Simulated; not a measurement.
# Energy along a hop: V_H in MgH₂

An H vacancy in MgH₂ (Pbcn), in a supercell of 192 atoms with charge +1. A path for an H atom between two relaxed sites was found by the nudged elastic band method with three images, the highest of which climbs to the saddle (PBEsol). Points are images; the line only guides the eye.

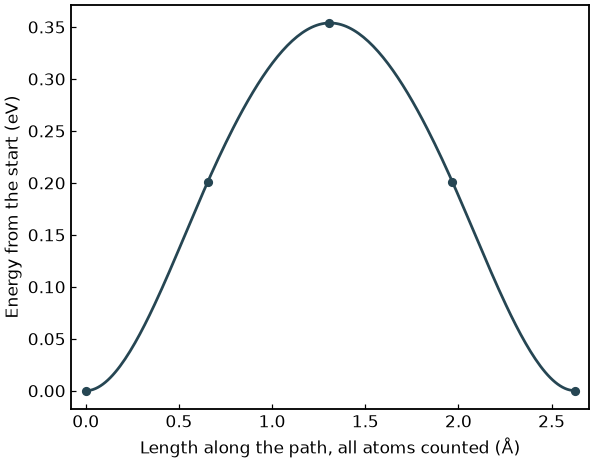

The barrier is 0.35 eV, the same both ways to within 0.01 eV. At the highest image the moving H atom is 1.81 Å from its nearest neighbour, a Mg atom, against 1.95 Å at the start. With an assumed attempt frequency of 10¹³ per second, that means about 5.9 × 10¹⁰ hops per second at 800 K. No image-charge correction is applied; it largely cancels along a path at fixed charge. The host's structure is taken as given; whether MgH₂ has it at room conditions isn't tested.

Unless a measurement is named, the values are calculated.

Run time: 13 min on 4 threads of Arm Neoverse V2, shared host (nudged elastic band, PBEsol, Mg64H127, 191 atoms, charge +1, k-mesh 1×1×1, cutoff 420 eV).
